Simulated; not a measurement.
# Structure of TiRh

TiRh in the tetragonal space group P4/mmm, with a = 2.919 Å and c = 3.390 Å. The picture shows the structure after relaxing cell and atoms with PBEsol.

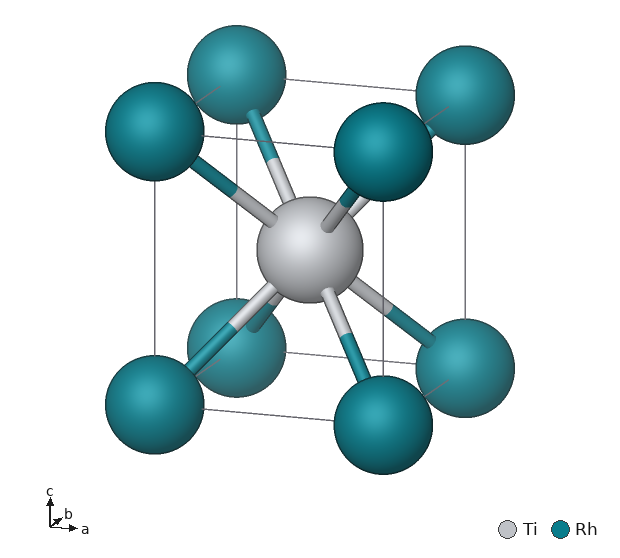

Thin lines mark the conventional cell.

Around each Ti lie eight Rh and four Ti, at the corners of a distorted cuboctahedron, eight at 2.67 Å and four at 2.92 Å. Around each Rh lie eight Ti, at the corners of a distorted cube, 2.67 Å away.

With 1 formula unit in a cell of 28.9 Å³ the density is 8.67 g/cm³. The run says nothing on whether this crystal structure is the stable one.

Measured cost: 20 s on 1 thread of Arm Neoverse V2, shared host (cell relaxation, PBEsol, TiRh, 2 atoms, k-mesh 13×13×11, cutoff 420 eV).
